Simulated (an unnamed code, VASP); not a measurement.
## TbO2 in two plane-wave programs

Aim: how closely do two programs agree when they are given the same cell, functional and k mesh?

Program: the unnamed code. Level of theory: plane waves, with VASP 6.6.1 beside it; band structure at LDA, band structure at PBEsol and band structure at r2SCAN. Results are calculated unless marked as measured.

In doubt: a part-filled 4f shell, where there is one, can sit in one of many states, so energies may not be the lowest and differences between runs may mislead; derivatives with an open 4f shell can jump between states, which bears on forces and vibrations.

## 1. Starting point

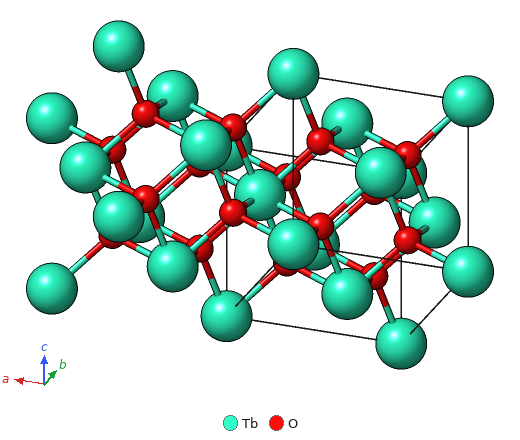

The starting structure, seen from a free direction (terbium teal, oxygen red). 2×1×1 cells are drawn. This picture shows the conventional cell, with its axes. Some periodic images of atoms are drawn too.

## 2. VASP: band structure, LDA

The same path points are solved in both programs, so levels can be compared one by one.

Lines of VASP's logs that name or quote its potential files are left out.

Input file INCAR:

```
SYSTEM = TbO2
PREC = Accurate
ENCUT = 520
EDIFF = 1E-06
NELM = 150
ISMEAR = 0
SIGMA = 0.02
LREAL = .FALSE.
ALGO = Normal
GGA = CA
NBANDS = 30
ISPIN = 2
MAGMOM = 6 0 0
LMAXMIX = 6
AMIX = 0.2
BMIX = 1E-04
AMIX_MAG = 0.8
BMIX_MAG = 1E-04
LORBIT = 11
LWAVE = .FALSE.
LCHARG = .FALSE.
KPAR = 4
```

Input file POSCAR:

```
TbO2
1.0
    0.0000000000      2.6100000000      2.6100000000
    2.6100000000      0.0000000000      2.6100000000
    2.6100000000      2.6100000000      0.0000000000
Tb O
1 2
Direct
    0.0000000000      0.0000000000      0.0000000000
    0.2500000000      0.2500000000      0.2500000000
    0.7500000000      0.7500000000      0.7500000000
```

Input file KPOINTS:

```
Automatic mesh
0
Gamma
5 5 5
0 0 0
```

Input file KPOINTS_OPT:

```
Line mode
16
Line-mode
Reciprocal
  0.00000000   0.00000000   0.00000000 GAMMA
  0.50000000   0.00000000   0.50000000 X

  0.50000000   0.00000000   0.50000000 X
  0.50000000   0.25000000   0.75000000 W

  0.50000000   0.25000000   0.75000000 W
  0.37500000   0.37500000   0.75000000 K

  0.37500000   0.37500000   0.75000000 K
  0.00000000   0.00000000   0.00000000 GAMMA

  0.00000000   0.00000000   0.00000000 GAMMA
  0.50000000   0.50000000   0.50000000 L

  0.50000000   0.50000000   0.50000000 L
  0.62500000   0.25000000   0.62500000 U

  0.62500000   0.25000000   0.62500000 U
  0.50000000   0.25000000   0.75000000 W

  0.50000000   0.25000000   0.75000000 W
  0.50000000   0.50000000   0.50000000 L

  0.50000000   0.50000000   0.50000000 L
  0.37500000   0.37500000   0.75000000 K

  0.62500000   0.25000000   0.62500000 U
  0.50000000   0.00000000   0.50000000 X
```

PAW data sets: Tb and O (PBE family, release 64).

Launch:

```console
mpirun -np 4 vasp_std
```

Numbers of over 12 decimals in the logs are rounded to 6 here.

What it wrote:

```text
[banner, memory and clock lines left out]
running    4 mpi-ranks, on    1 nodes
 distrk:  each k-point on    1 cores,    4 groups
 distr:  one band on    1 cores,    1 groups

 POSCAR found type information on POSCAR TbO
 POSCAR found :  2 types and       3 ions
|                                                                             |
|               ----> ADVICE to this user running VASP <----                  |
|                                                                             |
|     You enforced a specific xc type in the INCAR file but a different       |
|     [... a line on the potential file left out ...]
|     I HOPE YOU KNOW WHAT YOU ARE DOING!                                     |
|                                                                             |

 LDA part: xc-table for (Slater(with rela. corr.)+CA(PZ))
 , standard interpolation
 POSCAR, INCAR and KPOINTS ok, starting setup
 FFT: planning ... GRIDC
 FFT: planning ... GRID_SOFT
 FFT: planning ... GRID
 WAVECAR not read
 entering main loop
       N       E                     dE             d eps       ncg     rms          rms(c)
DAV:   1     0.211351612326E+03    0.21135E+03   -0.11990E+04  1770   0.535E+03
DAV:   2    -0.110555694003E+02   -0.22241E+03   -0.18275E+03  1772   0.549E+02
DAV:   3    -0.350346849711E+02   -0.23979E+02   -0.23455E+02  1636   0.125E+02
DAV:   4    -0.376380008699E+02   -0.26033E+01   -0.25870E+01  2302   0.252E+01
DAV:   5    -0.378015349169E+02   -0.16353E+00   -0.16340E+00  1816   0.772E+00    0.586E+01
DAV:   6    -0.303530742594E+02    0.74485E+01   -0.13875E+01  1558   0.121E+02    0.111E+02
DAV:   7    -0.306592837434E+02   -0.30621E+00   -0.29275E+00  1764   0.129E+01    0.127E+02
DAV:   8    -0.389956961746E+02   -0.83364E+01   -0.23823E+01  1620   0.106E+02    0.221E+02
DAV:   9    -0.401770043094E+02   -0.11813E+01   -0.88826E+01  1472   0.287E+02    0.119E+02
DAV:  10    -0.371304546652E+02    0.30465E+01   -0.41598E+00  2116   0.338E+01    0.779E+01
DAV:  11    -0.345188944939E+02    0.26116E+01   -0.39139E+01  1460   0.156E+02    0.194E+02
DAV:  12    -0.458912185208E+02   -0.11372E+02   -0.10045E+01  1976   0.613E+01    0.291E+02
DAV:  13    -0.414181604900E+02    0.44731E+01   -0.10233E+00  2108   0.216E+01    0.264E+02
DAV:  14    -0.406891581341E+02    0.72900E+00   -0.82899E-02  2242   0.372E+00    0.240E+02
[...]
DAV:  34    -0.307876822248E+02    0.12943E-01   -0.65189E-03  1894   0.168E+00    0.345E+01
DAV:  35    -0.307990860240E+02   -0.11404E-01   -0.13979E-02  2144   0.263E+00    0.313E+01
DAV:  36    -0.307981039722E+02    0.98205E-03   -0.11705E-03  1934   0.395E-01    0.304E+01
DAV:  37    -0.308018193830E+02   -0.37154E-02   -0.12706E-04  2288   0.335E-01    0.303E+01
DAV:  38    -0.308066778215E+02   -0.48584E-02   -0.86924E-05  1822   0.439E-01    0.303E+01
DAV:  39    -0.308014158617E+02    0.52620E-02   -0.12268E-03  1780   0.159E+00    0.274E+01
DAV:  40    -0.307983550185E+02    0.30608E-02   -0.14232E-03  2118   0.117E+00    0.248E+01
DAV:  41    -0.307701917754E+02    0.28163E-01   -0.26095E-03  1916   0.244E+00    0.200E+01
[...]
k-point batch [11-20\160]
       N       E                     dE             ncg
DAV:   1    -0.303820951231E+03   -0.11580E+05     1784
DAV:   2    -0.220829218076E+04   -0.19045E+04     1670
DAV:   3    -0.244325479377E+04   -0.23496E+03     1504
DAV:   4    -0.247116908423E+04   -0.27914E+02     2040
DAV:   5    -0.247392443370E+04   -0.27553E+01     2044
DAV:   6    -0.247409254896E+04   -0.16812E+00     1838
DAV:   7    -0.247410379857E+04   -0.11250E-01     1982
DAV:   8    -0.247410412275E+04   -0.32418E-03     1758
DAV:   9    -0.247410414514E+04   -0.22388E-04     1956
DAV:  10    -0.247410414583E+04   -0.69120E-06      856
[...]
k-point batch [151-160\160]
       N       E                     dE             ncg
DAV:   1    -0.355782126004E+03   -0.12278E+05     1792
DAV:   2    -0.220740257523E+04   -0.18516E+04     1660
DAV:   3    -0.244018837166E+04   -0.23279E+03     1484
DAV:   4    -0.246872796424E+04   -0.28540E+02     2072
DAV:   5    -0.247136077361E+04   -0.26328E+01     1870
DAV:   6    -0.247160297945E+04   -0.24221E+00     1964
DAV:   7    -0.247161352506E+04   -0.10546E-01     1794
DAV:   8    -0.247161415425E+04   -0.62919E-03     1934
DAV:   9    -0.247161417241E+04   -0.18161E-04     1776
DAV:  10    -0.247161417332E+04   -0.91254E-06      872
```

OUTCAR, selected parts (step 2):

```text
ion  position               nearest neighbor table
   1  0.000  0.000  0.000-   2 2.26   3 2.26   3 2.26   3 2.26   3 2.26   2 2.26   2 2.26   2 2.26

  LATTYP: Found a face centered cubic cell.
 ALAT       =     5.2200000000

 Subroutine GETGRP returns: Found 48 space group operations
 (whereof 48 operations were pure point group operations)

The static configuration has the point symmetry O_h .

 Found     10 irreducible k-points:

   k-points           NKPTS =     10   k-points in BZ     NKDIM =     10   number of bands    NBANDS=     30

   dimension x,y,z NGX =    28 NGY =   28 NGZ =   28
   dimension x,y,z NGXF=    56 NGYF=   56 NGZF=   56

   ENCUT  =  520.0 eV  38.22 Ry    6.18 a.u.   6.86  6.86  6.86*2*pi/ulx,y,z

   NELECT =      31.0000    total number of electrons

 k-points in reciprocal lattice and weights: Automatic mesh
   0.00000000  0.00000000  0.00000000       0.008
   0.20000000  0.00000000  0.00000000       0.064
   0.40000000  0.00000000  0.00000000       0.064
   0.20000000  0.20000000  0.00000000       0.048
   0.40000000  0.20000000  0.00000000       0.192
  -0.40000000  0.20000000  0.00000000       0.192
  -0.20000000  0.20000000  0.00000000       0.096
   0.40000000  0.40000000  0.00000000       0.048
  -0.40000000  0.40000000  0.00000000       0.096
  -0.40000000  0.40000000  0.20000000       0.192

 average (electrostatic) potential at core
       1 -41.7258       2 -70.9054       3 -70.9054

 E-fermi :   2.4862

 spin component 1
 k-point     1 :       0.0000    0.0000    0.0000
  band No.  band energies     occupation
    ...
     15      -1.8418      1.00000
     16      -1.5400      1.00000
     17       2.0938      1.00000
     18       2.0938      1.00000
     19       2.0938      1.00000
     20       7.8144      0.00000
     21       7.8144      0.00000
     22       8.7958      0.00000
     23      14.1218      0.00000
     24      14.1218      0.00000
    ...

 k-point     2 :       0.2000    0.0000    0.0000
  band No.  band energies     occupation
    ...
     15      -1.6313      1.00000
     16      -0.8617      1.00000
     17       1.3395      1.00000
     18       1.6640      1.00000
     19       1.6640      1.00000
     20       8.2827      0.00000
     21       8.2827      0.00000
     22       9.8073      0.00000
     23      13.1191      0.00000
     24      13.6481      0.00000
    ...

 k-point     3 :       0.4000    0.0000    0.0000
  band No.  band energies     occupation
    ...
     15      -1.3627      1.00000
     16       0.2847      1.00000
     17       0.4666      1.00000
     18       1.3242      1.00000
     19       1.3242      1.00000
     20       8.5780      0.00000
     21       8.5780      0.00000
     22      10.4204      0.00000
     23      12.2403      0.00000
     24      13.0965      0.00000
    ...

 k-point     4 :       0.2000    0.2000    0.0000
  band No.  band energies     occupation
    ...
     15      -1.4665      1.00000
     16      -0.5268      1.00000
     17       0.1061      1.00000
     18       2.0730      1.00000
     19       2.0730      1.00000
     20       8.2598      0.00000
     21       8.3722      0.00000
     22      10.3051      0.00000
     23      13.1526      0.00000
     24      13.1526      0.00000
    ...

 k-point     5 :       0.4000    0.2000    0.0000
  band No.  band energies     occupation
    ...
     15      -1.0013      1.00000
     16      -0.5123      1.00000
     17       0.8594      1.00000
     18       1.5503      1.00000
     19       1.6516      1.00000
     20       8.2013      0.00000
     21       8.8595      0.00000
     22      11.0204      0.00000
     23      12.0686      0.00000
     24      12.6937      0.00000
    ...

 k-point     6 :      -0.4000    0.2000    0.0000
  band No.  band energies     occupation
    ...
     15      -0.6769      1.00000
     16      -0.4341      1.00000
     17       0.8357      1.00000
     18       1.3624      1.00000
     19       1.6573      1.00000
     20       8.0691      0.00000
     21       9.0003      0.00000
     22      10.9342      0.00000
     23      11.7831      0.00000
     24      12.7701      0.00000
    ...

  Total        0.1381886      0.1381886      0.1381886     -0.0000000     -0.0000000      0.0000000
  in kB        6.2263187      6.2263187      6.2263187     -0.0000000     -0.0000000      0.0000000
  external PRESSURE =       6.2263187 kB  Pullay stress =       0.0000000 kB

  energy-cutoff  :      520.00
  volume of cell :       35.56
      direct lattice vectors                 reciprocal lattice vectors
     0.000000000  2.610000000  2.610000000    -0.191570881  0.191570881  0.191570881
     2.610000000  0.000000000  2.610000000     0.191570881 -0.191570881  0.191570881
     2.610000000  2.610000000  0.000000000     0.191570881  0.191570881 -0.191570881

 POSITION                                       TOTAL-FORCE (eV/Angst)
 -----------------------------------------------------------------------------------
      0.00000      0.00000      0.00000         0.000000     -0.000000     -0.000000
      1.30500      1.30500      1.30500        -0.000000     -0.000000     -0.000000
      3.91500      3.91500      3.91500         0.000000      0.000000      0.000000
 -----------------------------------------------------------------------------------
    total drift:                                0.000000      0.000000      0.000000

  FREE ENERGIE OF THE ION-ELECTRON SYSTEM (eV)
  ---------------------------------------------------
  free  energy   TOTEN  =       -30.7260993216 eV

  energy  without entropy=      -30.7260993216  energy(sigma->0) =      -30.72609932

 total charge
# of ion       s       p       d       f       tot
--------------------------------------------------
    1        2.044   5.694   0.629   7.802  16.169
    2        1.562   3.435   0.000   0.000   4.997
    3        1.562   3.435   0.000   0.000   4.997
--------------------------------------------------
tot          5.168  12.564   0.629   7.802  26.163

 magnetization (x)
# of ion       s       p       d       f       tot
--------------------------------------------------
    1       -0.002  -0.033   0.026   6.175   6.166
    2        0.006   0.303   0.000   0.000   0.309
    3        0.006   0.303   0.000   0.000   0.309
--------------------------------------------------
tot          0.011   0.572   0.026   6.175   6.784

[... 6 further parts left out ...]
```

The run ends at a pressure of 0.62 GPa.

[end of part 1 of 3]

[Lines on the potential files, build, host, timing and source positions are cut from VASP's logs without a mark.]

[Logs are printed without paths, hosts, clocks, repeated set-up lines and the standing remarks that a program may print on its own settings, such as how far it seeks lower states.]

[Hosts, paths, dates, database ids (printed as entryN), source tags and the programs' standing remarks are cut or masked in the printed files.]
